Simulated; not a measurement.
# Surface and inner atoms of W: density of states

A free-standing slab of W with (211) faces, 12 atomic layers thick. Calculated with the PBEsol functional (a plane-wave cutoff of 420 eV and 22 × 22 × 1 k-points). Curves are smoothed (Gaussian, σ = 0.15 eV).

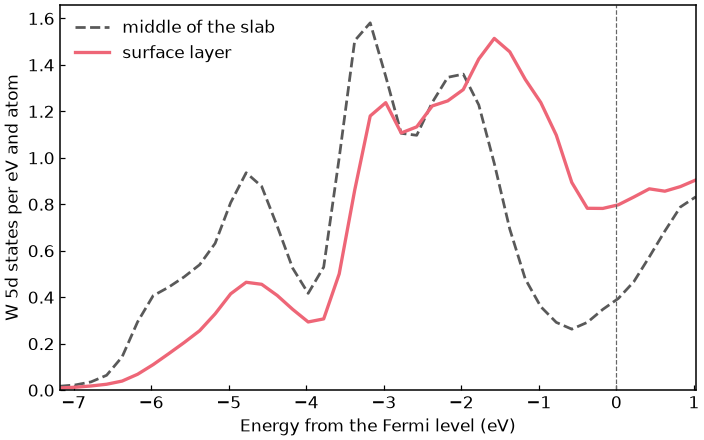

In the range drawn the filled W 5d states of a surface atom lie at −2.31 eV on average, those of an atom in the middle of the slab at −3.15 eV. At the Fermi level the surface atom has 0.80 W 5d states per eV, the inner one 0.39.

Spin–orbit coupling is left out; with W it would split and shift some states. So thin a slab has no true bulk in its middle.

Run time: 2.4 min on 4 threads of Arm Neoverse V1, shared host (SCF, states at listed k-points, fields at the nuclei and DOS, PBEsol, W, 12 atoms, k-mesh 22×22×1, cutoff 420 eV).
